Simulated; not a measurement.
**Run report: Ni2O3, geometry relaxation (part 1 of 3)**

Ni2O3 (slab, 10 atoms in the cell), computed with DFT PBEsol, scalar-relativistic, plane waves, PAW, spin-polarised.

The structure derives from an entry of the Crystallography Open Database. The input holds or restrains some coordinates. Forces given for the steps count only the free coordinates. It belongs to a series of runs on one base structure; here: O put at a top O site. Figures and captions count atoms from 1; the log counts them from 0 in places.

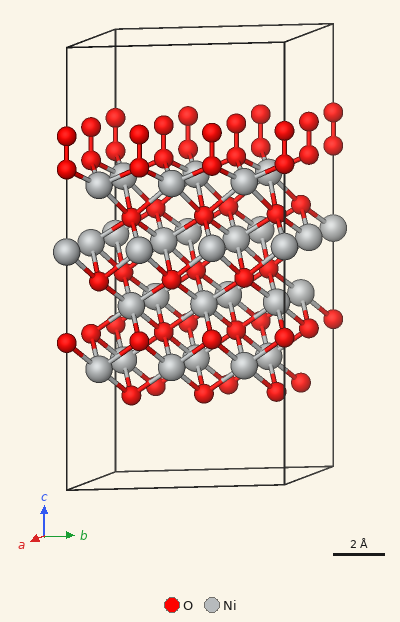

*The structure as given in the input (ball-and-stick view of the 2 × 3 repeat of the cell, with the vacuum cut short, seen slightly off an axis). An atom can appear more than once, as a periodic image.*

**Results in brief**

```csv
quantity,value
outcome,converged under the restraints of the input
electrons treated,108
free energy,−26573.3364 eV
"work function, top face",7.10 eV
"work function, bottom face",8.05 eV
Fermi energy,1.053 eV
gap on the k-point mesh,none (metallic)
net moment of the cell,3.28 μB
integrated absolute moment,5.21 μB
final volume,209.13 Å³
work function (upper face),7.10 eV
"largest force (length of the vector) at the end, held atoms and coordinates included",3.656 eV/Å
hardware,"2 threads of Intel Xeon @ 2.50GHz (Skylake/Cascade Lake), 192 GiB of memory available, shared host"
wall time,4.7 min (CPU time 9 min)
peak memory,0.87 GiB
```

**Remarks**

The electronic state found may not be the lowest one. Warnings of the run: another magnetic order may lie lower; the exchange-correlation potential is rough where the density is thin.

**The input**
```yaml
crystal:
  lattice:
    - [2.9105323161, 0.0, 0.0]
    - [-1.4552661581, 2.5205949243, 0.0]
    - [0.0, 0.0, 28.5057587392]
  atoms:
    - { symbol: O, position: [0.3333333333, 0.6666666667, 0.2981853624], spin: 0.39 }
    - { symbol: Ni, position: [0.6666666667, 0.3333333333, 0.3398688641], spin: 0.73 }
    - { symbol: O, position: [0.0, 0.0, 0.3815523658] }
    - { symbol: Ni, position: [0.3333333333, 0.6666666667, 0.4232358675], spin: 1.33 }
    - { symbol: O, position: [0.6666666667, 0.3333333333, 0.4622501402], spin: 0.27 }
    - { symbol: Ni, position: [0.0, 0.0, 0.5084734756], spin: 1.35 }
    - { symbol: O, position: [0.3333333333, 0.6666666667, 0.5461414849], spin: 0.13 }
    - { symbol: Ni, position: [0.6666666667, 0.3333333333, 0.5963014105], spin: -1.0 }
    - { symbol: O, position: [0.0, 0.0, 0.6234444327], spin: -0.24 }
    - { symbol: O, position: [0.0, 0.0, 0.6697508655], spin: 2.0 }
basis:
  ecutwfc: 420
kpoints:
  mp_grid: { grid: [12, 12, 1] }
hamiltonian:
  xc: pbesol
scf:
  occupations: { method: gaussian, width: 0.1 }
output:
  forces: true
  eigenvalues: true
  populations: true
  write_density: true
  write_potential: true
  elf: true
  volumetric_format: npy
magnetization:
  spin_polarized: true
relax:
  adjacent_minimum: "off"
  f_tol: 0.03
  max_steps: 70
  constraints: [{ sites: [0, 1, 2, 3] }]
efield:
  axis: 3
  dipole_correction: true
  ramp_width: 0.04
```

Launch command:
```bash
dft run input.yaml --threads 2 --pin off --max-ram 5120MiB --backend cpu --events-out ev --progress --plain --runs-dir out
```

**The program's output**
```
Engine: dft, x86_64-unknown-linux-gnu
Pseudopotentials: kind: paw
Pseudopotential: O, paw, valence charge 6, recommended cutoff 420 eV (normal), O.paw
Pseudopotential: Ni, paw, valence charge 18, recommended cutoff 420 eV (normal), Ni.paw
Functional definition: PBEsol
  exchange = pbesol_x
  correlation = pbesol_c
Crystal: 10 atoms, lattice volume = 209.126 Å³
Basis set: ecut = 420 eV, 4067 PW (Γ), exchange–correlation on 40×40×384 points (8 copies of the dense FFT grid, shifted against one another)
Bands: 70, of which v1, the nominal top of the filled ones, is band 54 counted from 1 (53 counted from 0)
Symmetry: 6 space group operations
k-points: 19 of 144 (time reversal used)
Non-local potential: O, projectors of the file, l = 0: 2, l = 1: 2, l = 2: 1
Non-local potential: Ni, projectors of the file, l = 0: 3, l = 1: 2, l = 2: 3, l = 3: 1
PAW form: soft (Blöchl's): semilocal exchange-correlation on the pseudo side does not see the compensation charge
PAW frozen core: O, regenerated for the run's functional, and the local potential with it (the file was generated under x = pbe(κ = 0.804, μ = 0.2195149727645171), c = pbe(β = 0.06672455060314922))
PAW frozen core: Ni, regenerated for the run's functional, and the local potential with it (the file was generated under x = pbe(κ = 0.804, μ = 0.2195149727645171), c = pbe(β = 0.06672455060314922))
PAW one-centre angular grid: O, 110 points (default); XC on 64 Gauss nodes
PAW one-centre angular grid: Ni, 590 points (default); XC on 64 Gauss nodes
Initial density: superposition of atomic densities (neutral atoms: chi_scale 0, normalization atom)
Starting moments: Σ|m| = 7.44 μB on 9 of 10 sites
Initial wavefunctions: pseudopotential atomic-orbital guess
Functional: x = pbesol(κ = 0.804, μ = 0.12345679012345678), c = pbesol(β = 0.046)
SCF iter   1: F=—  HF=-26560.776634 eV  |F-HF|=—  |Δ(HF+E_count)|=         —  Δρ=4.82e-2 (↑4.82e-2 ↓4.81e-2)  dr2=2.93e1  dr2_m=1.90e0  M=4.305 μB ∫|m|=6.439 μB  β_m=1.00  ethr=3.10e-3  p=0.000 e·Å  D=2.80e-7 V/Å  ΔV_dip=-0.00 eV  dr2_dipole=1.15e1  V_vac-E_F(+/−)=5.83/5.83 eV  ⟨swp⟩=6.8  Hψ=11367  notcnv=0  defer=90
Mixer restart at iter 1: flushing history
efield: sawtooth ramp at fractional position 0.9640 (placed from the atoms, in the widest stretch of the axis that holds none; the zero of the levels goes with the place), width 0.0400; the density the first Hamiltonian is built on has a dipole p = 0.000 e·Å; the dipole correction subtracts the counter field D = 2.80e-7 V/Å, which shifts the + side's vacuum level by -0.00 eV against the − side's; the planar-averaged density in the ramp window peaks in size at 1.4e-6 e/Å³
preconditioner: auto → LDOS  [metal: Δε(μ)=0.008 eV  Ē_g=11.874 eV  σ=0.100 eV  W_gap=0.04  n_scr=22 (ndim 8)  ℏωp=22.4 eV  f_vac=0.557  D(μ)=8.27/eV (n_scr^D=78)]
spin=Collinear: LDOS preconditioning applied to the charge; magnetization (m = ρ↑ − ρ↓) channel mixes plain (no charge-response kernel on spin).
SCF iter   2: F=—  HF=-26566.996618 eV  |F-HF|=—  |Δ(HF+E_count)|=    6.22e0  Δρ=2.90e-2 (↑2.68e-2 ↓2.90e-2)  dr2=1.59e1  dr2_m=9.59e-2  M=4.285 μB ∫|m|=6.390 μB  β_m=0.39  ethr=3.10e-3  p=0.007 e·Å  D=5.81e-3 V/Å  ΔV_dip=-0.17 eV  dr2_dipole=5.60e0  V_vac-E_F(+/−)=5.99/6.15 eV  ⟨swp⟩=2.2  Hψ=4446  notcnv=0  defer=344
density mixer auto → msr1: a metal under ldos (density of states about μ 2.27 of a free-electron gas's, 22 screened modes)
SCF iter   3: F=—  HF=-26571.776218 eV  |F-HF|=—  |Δ(HF+E_count)|=    4.78e0  Δρ=2.32e-2 (↑2.32e-2 ↓1.97e-2)  dr2=4.68e0  dr2_m=4.73e-1  M=4.090 μB ∫|m|=6.152 μB  β_m=0.65  ethr=3.10e-3  p=0.015 e·Å  D=1.29e-2 V/Å  ΔV_dip=-0.37 eV  dr2_dipole=1.30e0  V_vac-E_F(+/−)=6.63/6.99 eV  ⟨swp⟩=2.1  Hψ=4014  notcnv=0  defer=345
SCF iter   4: F=—  HF=-26573.031369 eV  |F-HF|=—  |Δ(HF+E_count)|=    1.26e0  Δρ=1.24e-2 (↑1.24e-2 ↓7.84e-3)  dr2=3.71e-1  dr2_m=7.68e-2  M=3.711 μB ∫|m|=5.736 μB  β_m=0.64  ethr=3.10e-3  p=0.040 e·Å  D=3.47e-2 V/Å  ΔV_dip=-0.99 eV  dr2_dipole=2.19e-5  V_vac-E_F(+/−)=7.11/8.10 eV  ⟨swp⟩=2.1  Hψ=3486  notcnv=0  defer=345
SCF iter   5: F=—  HF=-26572.981616 eV  |F-HF|=—  |Δ(HF+E_count)|=   4.98e-2  Δρ=4.46e-3 (↑4.46e-3 ↓4.29e-3)  dr2=4.74e-2  dr2_m=2.43e-2  M=3.648 μB ∫|m|=5.596 μB  β_m=0.75  ethr=3.43e-4  p=0.044 e·Å  D=3.78e-2 V/Å  ΔV_dip=-1.08 eV  dr2_dipole=7.32e-3  V_vac-E_F(+/−)=7.18/8.26 eV  ⟨swp⟩=3.3  Hψ=6066  notcnv=0  defer=343
SCF iter   6: F=—  HF=-26573.003420 eV  |F-HF|=—  |Δ(HF+E_count)|=         —  Δρ=4.35e-3 (↑4.35e-3 ↓4.12e-3)  dr2=1.40e-2  dr2_m=3.19e-2  M=3.572 μB ∫|m|=5.419 μB  β_m=0.75  ethr=4.39e-5  p=0.040 e·Å  D=3.43e-2 V/Å  ΔV_dip=-0.98 eV  dr2_dipole=4.84e-3  V_vac-E_F(+/−)=7.14/8.12 eV  ⟨swp⟩=2.2  Hψ=5151  notcnv=0  defer=343
SCF iter   7: F=—  HF=-26573.000223 eV  |F-HF|=—  |Δ(HF+E_count)|=   3.20e-3  Δρ=1.81e-3 (↑1.69e-3 ↓1.81e-3)  dr2=2.97e-3  dr2_m=4.97e-3  M=3.578 μB ∫|m|=5.363 μB  β_m=0.88  ethr=1.30e-5  p=0.035 e·Å  D=3.05e-2 V/Å  ΔV_dip=-0.87 eV  dr2_dipole=5.82e-5  V_vac-E_F(+/−)=7.17/8.04 eV  ⟨swp⟩=2.2  Hψ=4302  notcnv=0  defer=343
SCF iter   8: F=—  HF=-26573.002796 eV  |F-HF|=—  |Δ(HF+E_count)|=   2.57e-3  Δρ=1.58e-3 (↑1.32e-3 ↓1.58e-3)  dr2=8.41e-3  dr2_m=7.46e-4  M=3.593 μB ∫|m|=5.330 μB  β_m=0.76  ethr=2.75e-6  p=0.034 e·Å  D=2.92e-2 V/Å  ΔV_dip=-0.83 eV  dr2_dipole=3.13e-4  V_vac-E_F(+/−)=7.22/8.06 eV  ⟨swp⟩=3.0  Hψ=5822  notcnv=0  defer=343
SCF iter   9: F=—  HF=-26573.000345 eV  |F-HF|=—  |Δ(HF+E_count)|=   2.45e-3  Δρ=5.94e-4 (↑5.94e-4 ↓5.47e-4)  dr2=1.73e-3  dr2_m=2.82e-4  M=3.574 μB ∫|m|=5.303 μB  β_m=0.75  ethr=2.75e-6  p=0.034 e·Å  D=2.91e-2 V/Å  ΔV_dip=-0.83 eV  dr2_dipole=2.79e-4  V_vac-E_F(+/−)=7.22/8.05 eV  ⟨swp⟩=2.3  Hψ=4890  notcnv=0  defer=343
SCF iter  10: F=—  HF=-26573.000216 eV  |F-HF|=—  |Δ(HF+E_count)|=   1.29e-4  Δρ=1.86e-4 (↑1.86e-4 ↓1.80e-4)  dr2=6.75e-5  dr2_m=5.31e-5  M=3.587 μB ∫|m|=5.304 μB  β_m=0.80  ethr=1.60e-6  p=0.034 e·Å  D=2.92e-2 V/Å  ΔV_dip=-0.83 eV  dr2_dipole=1.35e-5  V_vac-E_F(+/−)=7.21/8.05 eV  ⟨swp⟩=2.0  Hψ=3388  notcnv=0  defer=343
SCF iter  11: F=—  HF=-26573.000203 eV  |F-HF|=—  |Δ(HF+E_count)|=   1.22e-5  Δρ=6.28e-5 (↑6.28e-5 ↓5.18e-5)  dr2=1.50e-5  dr2_m=2.00e-6  M=3.586 μB ∫|m|=5.299 μB  β_m=0.79  ethr=6.25e-8  p=0.034 e·Å  D=2.94e-2 V/Å  ΔV_dip=-0.84 eV  dr2_dipole=8.05e-8  V_vac-E_F(+/−)=7.21/8.05 eV  ⟨swp⟩=2.6  Hψ=4910  notcnv=0  defer=343
SCF iter  12: F=-26573.000200 eV  HF=-26573.000204 eV  |F-HF|=3.41e-6  |Δ(HF+E_count)|=   5.23e-7  Δρ=2.86e-5 (↑1.57e-5 ↓2.86e-5)  dr2=3.97e-6  dr2_m=2.03e-7  M=3.587 μB ∫|m|=5.299 μB  ethr=1.39e-8  p=0.034 e·Å  D=2.94e-2 V/Å  ΔV_dip=-0.84 eV  dr2_dipole=1.06e-7  V_vac-E_F(+/−)=7.21/8.05 eV  ⟨swp⟩=23.4  Hψ=30496  notcnv=0
SCF 1 converged in 12 iterations: F = -26573.000200 eV  dr2 = 3.97e-6
  greatest PAW one-centre occupation: 1.002 electrons in one spin orbital (limit 2), on the Ni atom at site 5 (counted from 0), in its partial waves of l = 1
relax step   1: F+E_penalty+E_count = -26573.00020042 eV  Δ(F+E_penalty+E_count) = +0.000e0 eV  max|allowed force component| = 2.753e0 eV/Å  Δτ_max = 0.0000 Å  (12 SCF iters, dr2 threshold 2.25e-5 eV, accepted)
Initial density: handed on by an earlier stage of this run
Starting moments: Σ|m| = 7.44 μB on 9 of 10 sites; this step starts from the density that it was given
Initial wavefunctions: those handed on with the density
iter 1 solved again at ethr=5.54e-5 eV; its pass at ethr=3.10e-3 eV (dr2=5.99e-2 eV) is discarded
SCF iter   1: F=—  HF=-26573.135793 eV  |F-HF|=—  |Δ(HF+E_count)|=         —  Δρ=6.16e-3 (↑5.49e-3 ↓6.16e-3)  dr2=5.99e-2  dr2_m=2.21e-2  M=3.528 μB ∫|m|=5.341 μB  β_m=1.00  ethr=5.54e-5  p=0.034 e·Å  D=2.94e-2 V/Å  ΔV_dip=-0.84 eV  dr2_dipole=7.36e-4  V_vac-E_F(+/−)=7.22/8.06 eV  ⟨swp⟩=2.0  Hψ=7737  notcnv=0  defer=329
efield: sawtooth ramp at fractional position 0.9640 (handed on by an earlier solve), width 0.0400; the density the first Hamiltonian is built on has a dipole p = 0.034 e·Å; the dipole correction subtracts the counter field D = 2.94e-2 V/Å, which shifts the + side's vacuum level by -0.84 eV against the − side's; the planar-averaged density in the ramp window peaks in size at 4.0e-6 e/Å³
preconditioner: auto → LDOS  [metal: Δε(μ)=0.002 eV  Ē_g=12.292 eV  σ=0.100 eV  W_gap=0.01  n_scr=22 (ndim 8)  ℏωp=22.4 eV  f_vac=0.558  D(μ)=6.29/eV (n_scr^D=20)]
spin=Collinear: LDOS preconditioning applied to the charge; magnetization (m = ρ↑ − ρ↓) channel mixes plain (no charge-response kernel on spin).
SCF iter   2: F=—  HF=-26573.143862 eV  |F-HF|=—  |Δ(HF+E_count)|=   8.07e-3  Δρ=3.46e-3 (↑2.99e-3 ↓3.46e-3)  dr2=2.88e-2  dr2_m=1.08e-3  M=3.507 μB ∫|m|=5.354 μB  β_m=0.38  ethr=5.54e-5  p=0.033 e·Å  D=2.83e-2 V/Å  ΔV_dip=-0.81 eV  dr2_dipole=1.02e-3  V_vac-E_F(+/−)=7.25/8.06 eV  ⟨swp⟩=1.6  Hψ=3431  notcnv=0  defer=336
density mixer auto → msr1: a metal under ldos (density of states about μ 1.96 of a free-electron gas's, 22 screened modes)
SCF iter   3: F=—  HF=-26573.142416 eV  |F-HF|=—  |Δ(HF+E_count)|=   1.45e-3  Δρ=1.77e-3 (↑1.32e-3 ↓1.77e-3)  dr2=7.39e-3  dr2_m=1.25e-3  M=3.491 μB ∫|m|=5.366 μB  β_m=0.69  ethr=2.67e-5  p=0.032 e·Å  D=2.78e-2 V/Å  ΔV_dip=-0.79 eV  dr2_dipole=5.41e-4  V_vac-E_F(+/−)=7.26/8.06 eV  ⟨swp⟩=2.0  Hψ=3772  notcnv=0  defer=340
SCF iter   4: F=—  HF=-26573.145221 eV  |F-HF|=—  |Δ(HF+E_count)|=   2.81e-3  Δρ=4.23e-4 (↑4.23e-4 ↓4.11e-4)  dr2=8.50e-5  dr2_m=3.17e-4  M=3.482 μB ∫|m|=5.382 μB  β_m=0.84  ethr=6.84e-6  p=0.034 e·Å  D=2.92e-2 V/Å  ΔV_dip=-0.83 eV  dr2_dipole=1.71e-6  V_vac-E_F(+/−)=7.21/8.05 eV  ⟨swp⟩=2.0  Hψ=4356  notcnv=0  defer=337
SCF iter   5: F=—  HF=-26573.145396 eV  |F-HF|=—  |Δ(HF+E_count)|=   1.75e-4  Δρ=1.90e-4 (↑1.23e-4 ↓1.90e-4)  dr2=7.27e-5  dr2_m=1.84e-5  M=3.478 μB ∫|m|=5.391 μB  β_m=0.88  ethr=7.87e-8  p=0.034 e·Å  D=2.95e-2 V/Å  ΔV_dip=-0.84 eV  dr2_dipole=6.32e-7  V_vac-E_F(+/−)=7.20/8.04 eV  ⟨swp⟩=3.0  Hψ=5883  notcnv=0  defer=335
SCF iter   6: F=—  HF=-26573.145389 eV  |F-HF|=—  |Δ(HF+E_count)|=   6.45e-6  Δρ=2.03e-4 (↑2.03e-4 ↓1.59e-4)  dr2=2.14e-4  dr2_m=7.69e-6  M=3.477 μB ∫|m|=5.395 μB  β_m=0.73  ethr=6.73e-8  p=0.034 e·Å  D=2.94e-2 V/Å  ΔV_dip=-0.84 eV  dr2_dipole=1.63e-5  V_vac-E_F(+/−)=7.20/8.04 eV  ⟨swp⟩=2.1  Hψ=4706  notcnv=0  defer=335
SCF iter   7: F=-26573.145363 eV  HF=-26573.145373 eV  |F-HF|=1.04e-5  |Δ(HF+E_count)|=   1.61e-5  Δρ=5.58e-5 (↑5.58e-5 ↓5.41e-5)  dr2=1.26e-5  dr2_m=1.06e-6  M=3.476 μB ∫|m|=5.395 μB  ethr=6.73e-8  p=0.034 e·Å  D=2.93e-2 V/Å  ΔV_dip=-0.84 eV  dr2_dipole=1.41e-7  V_vac-E_F(+/−)=7.21/8.04 eV  ⟨swp⟩=21.7  Hψ=29955  notcnv=0
SCF 2 converged in 7 iterations: F = -26573.145363 eV  dr2 = 1.26e-5
[... from here on the iterations of each SCF are left out, up to the last one ...]
relax step   2: F+E_penalty+E_count = -26573.14536283 eV  Δ(F+E_penalty+E_count) = -1.452e-1 eV  max|allowed force component| = 1.972e0 eV/Å  Δτ_max = 0.0401 Å  (7 SCF iters, dr2 threshold 1.00e-4 eV, accepted)
efield: sawtooth ramp at fractional position 0.9640 (handed on by an earlier solve), width 0.0400; the density the first Hamiltonian is built on has a dipole p = 0.034 e·Å; the dipole correction subtracts the counter field D = 2.93e-2 V/Å, which shifts the + side's vacuum level by -0.84 eV against the − side's; the planar-averaged density in the ramp window peaks in size at 1.2e-5 e/Å³
preconditioner: auto → LDOS  [metal: Δε(μ)=0.008 eV  Ē_g=12.249 eV  σ=0.100 eV  W_gap=0.04  n_scr=22 (ndim 8)  ℏωp=22.4 eV  f_vac=0.558  D(μ)=6.51/eV (n_scr^D=20)]
spin=Collinear: LDOS preconditioning applied to the charge; magnetization (m = ρ↑ − ρ↓) channel mixes plain (no charge-response kernel on spin).
density mixer auto → msr1: a metal under ldos (density of states about μ 1.97 of a free-electron gas's, 22 screened modes)
SCF 3 converged in 8 iterations: F = -26573.314508 eV  dr2 = 2.74e-6
```
